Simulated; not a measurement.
**SbH₂− (triplet): inputs that go wrong**

3 inputs are run for SbH₂− (triplet) as typed; the log has to tell whether the result can be used and what must change.

The runs use an electronic-structure code, Gaussian basis; the settings change from run to run.

16 further runs of the same task are left out: 8 that didn't finish, 8 set aside as unsound or not needed.

## (1) The geometry

The geometry is a PBE0/def2-TZVPD stationary point (not a proven minimum) of the parent state, kept for this charge and spin. No spin-orbit coupling is included. Elements past krypton take def2 core potentials.

3 atoms, charge -1, spin multiplicity 3.

Atoms are counted from 1 here; the program's logs count them from 0.

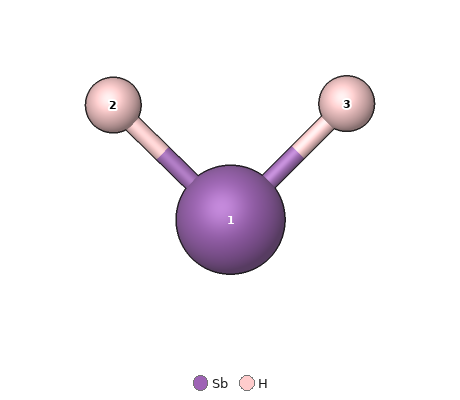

The geometry (antimony purple, hydrogen pink); atoms are numbered from 1 in the order of the file.

Geometry (Å):

```
Sb    0.0000   -0.0198    0.0000
H     0.0000    1.1955    1.2291
H     0.0000    1.1955   -1.2291
```

## (2) Try 1

in.yaml reads:

```yaml
crystal:
  periodic: [false, false, false]
  atoms:
    - {symbol: Sb, position_ang: [0.000000, -0.019793, 0.000000]}
    - {symbol: H, position_ang: [0.000000, 1.195507, 1.229100]}
    - {symbol: H, position_ang: [0.000000, 1.195507, -1.229100]}
basis:
  gaussian: {orbitals: def2-SVP}
total_charge: -1
magnetization: {spin_polarized: false, initial_magnetization: 2}
correlation: {method: sc_nevpt2, electrons: all, active_space: {window: {electrons: 8, orbitals: 2}}}
```

Launch:

```console
> dft run in.yaml --threads 1 --pin off --events-out ev --progress --plain --max-ram 2393MiB
```

Standard output:

```text
Functional definition: HF
  name "HF"
  cite "Fock, Z. Phys. 61, 126 (1930) doi:10.1007/BF01340294"
  parent pbe
  exchange = exact_x
  correlation = 0
436 factors; integrals over basis functions are off by at most 5.6e-4 eV
mean field evaluation 1: about -6538.1475 eV, gradient 1.1e1 eV
mean field evaluation 2: about -6538.2558 eV, gradient 1.1e1 eV
mean field evaluation 4: about -6538.8327 eV, gradient 7.1e-1 eV
mean field evaluation 8: about -6538.8397 eV, gradient 1.5e-1 eV
mean field evaluation 16: about -6538.7220 eV, gradient 2.0e0 eV
a density is far from that of the atoms, so the factors are made again for it
450 factors; integrals over basis functions are off by at most 5.6e-4 eV
mean field evaluation 32: about -6538.8398 eV, gradient 1.5e-1 eV
mean field -6538.84012554 eV, -240.2979424287 hartree, gradient 5.1e-6 eV, S^2 2.000000; 3 other end points of the search recorded, 0 dependent functions left out
reference -6538.84012554 eV, -240.2979424287 hartree; 14, 12 occupied and 22, 24 virtual orbitals, 450 factors
Error: 8 electrons in 2 orbitals form no window around the highest filled level of the reference
```

It took 2 s on 1 thread of Intel Xeon at 2.50GHz, shared host.

**Diagnosis.** The run stopped with an error. The active window can't be built from these electrons and orbitals. To mend it, choose counts that fit the spin, the electrons and the basis.

## (3) Try 2

in.yaml reads:

```yaml
crystal:
  periodic: [false, false, false]
  atoms:
    - {symbol: Sb, position_ang: [0.000000, -0.019793, 0.000000]}
    - {symbol: H, position_ang: [0.000000, 1.195507, 1.229100]}
    - {symbol: H, position_ang: [0.000000, 1.195507, -1.229100]}
basis:
  gaussian: {orbitals: def2-mTZVP}
total_charge: -1
magnetization: {spin_polarized: false, initial_magnetization: 2}
correlation: {method: ccsdt, electrons: outside_noble_gas}
accuracy: high
scf: {lower_state_search: full}
multiplicity: 3
```

The command is unchanged.

Standard output:

```text
Error: YAML parse error: error: line 14 column 1: unknown field `multiplicity`, expected one of crystal, accuracy, basis, kpoints, hamiltonian, magnetization, projection, total_charge, correlation, batch, efield, external_charges, scf, relax, neb, saddle, md, ramp, phonons, dielectric, real_time, elastic, magnetic_configurations, gw, evaluate, workflow, output, checkpoint, execution
  --> <input>:14:1
   |
12 | accuracy: high
13 | scf: {lower_state_search: full}
14 | multiplicity: 3
   | ^ unknown field `multiplicity`, expected one of crystal, accuracy, basis, kpoints, hamiltonian, magnetization, projection, total_charge, correlation, batch, efield, external_charges, scf, relax, neb, saddle, md, ramp, phonons, dielectric, real_time, elastic, magnetic_configurations, gw, evaluate, workflow, output, checkpoint, execution
```

It took 0.04 s on 1 thread of Intel Xeon at 2.50GHz, shared host.

**Diagnosis.** The run was refused. The input holds a key that the program doesn't read here. To mend it, remove it or spell it as the reference does.

## (4) Try 3

in.yaml reads:

```yaml
crystal:
  periodic: [false, false, false]
  atoms:
    - {symbol: Sb, position_ang: [0.000000, -0.019793, 0.000000]}
    - {symbol: H, position_ang: [0.000000, 1.195507, 1.229100]}
    - {symbol: H, position_ang: [0.000000, 1.195507, -1.229100]}
basis:
  gaussian: {orbitals: def2-SVPD}
total_charge: -1
magnetization: {spin_polarized: false, initial_magnetization: 6}
correlation: {method: bccd_t, electrons: valence}
scf: {lower_state_search: light}
```

The command is unchanged.

Standard output, cut to the lines that bear on the results:

```text
Functional definition: HF
  name "HF"
  cite "Fock, Z. Phys. 61, 126 (1930) doi:10.1007/BF01340294"
  parent pbe
[...]
573 factors; integrals over basis functions are off by at most 3.8e-4 eV
[...]
a density is far from that of the atoms, so the factors are made again for it
575 factors; integrals over basis functions are off by at most 3.8e-4 eV
[...]
mean field -6528.92313508 eV, -239.9334997513 hartree, gradient 2.6e-6 eV, S^2 12.000000; 12 other end points of the search recorded, 0 dependent functions left out
[...]
determinant -6528.92313508 eV, -239.9334997513 hartree, with singles and doubles -6532.02277671 eV, -240.0474094802 hartree
determinant -6527.79689808 eV, -239.8921113049 hartree, with singles and doubles -6530.95266797 eV, -240.0080837091 hartree
determinant -6527.58174988 eV, -239.8842047543 hartree, with singles and doubles -6530.68369800 eV, -239.9981992450 hartree
determinant -6527.52071105 eV, -239.8819616187 hartree, with singles and doubles -6530.64791946 eV, -239.9968844079 hartree
determinant -6526.24079577 eV, -239.8349255996 hartree, with singles and doubles -6529.39403101 eV, -239.9508048573 hartree
determinant -6526.04736053 eV, -239.8278169857 hartree, with singles and doubles -6529.14154616 eV, -239.9415262104 hartree
4 core orbitals not correlated: weight in the atoms' cores, before any rotation towards them, 1.000 or more for the frozen orbitals, at most 0.000 for the correlated occupied ones
reference -6528.92313508 eV, -239.9334997513 hartree; 12, 6 occupied and 32, 38 virtual orbitals, 575 factors
second order -2.57024431 eV of doubles, -0.09822884 eV of singles
cycle   1  -3.09544565 eV  change    4.2e-3 eV  update   3.5e-3
[...]
cycle   8  -3.09353882 eV  change   -1.3e-6 eV  update   1.4e-5
perturbative correction -0.09690039 eV, -0.0035610236 hartree
Total energy: -6532.11357429 eV, -240.0507462296 hartree
```

It took 24 s on 1 thread of Intel Xeon at 2.50GHz, shared host.

Diagnosis: The run converged, which proves nothing about the input. Far too many unpaired electrons are asked for. Its energy belongs to the state of multiplicity 7, not to the triplet that was meant. Fix: set initial_magnetization to that of the wanted state.

## (5) How the runs ended

| try | level | ended | cause | time |
| --- | --- | --- | --- | --- |
| 1 | NEVPT2(8,2)/def2-SVP | stopped by an error | the active window can't be built from these electrons and orbitals | 2 s |
| 2 | CCSDT on ROHF/def2-mTZVP | refused | the input holds a key that the program doesn't read here | 0.04 s |
| 3 | BCCD(T) on ROHF/def2-SVPD | converged | far too many unpaired electrons are asked for | 24 s |

1 stopped by an error, 1 refused, 1 converged. The input that converges on a wrong geometry or spin is the dangerous one: no error points at it, so geometry and ⟨S²⟩ have to be checked.
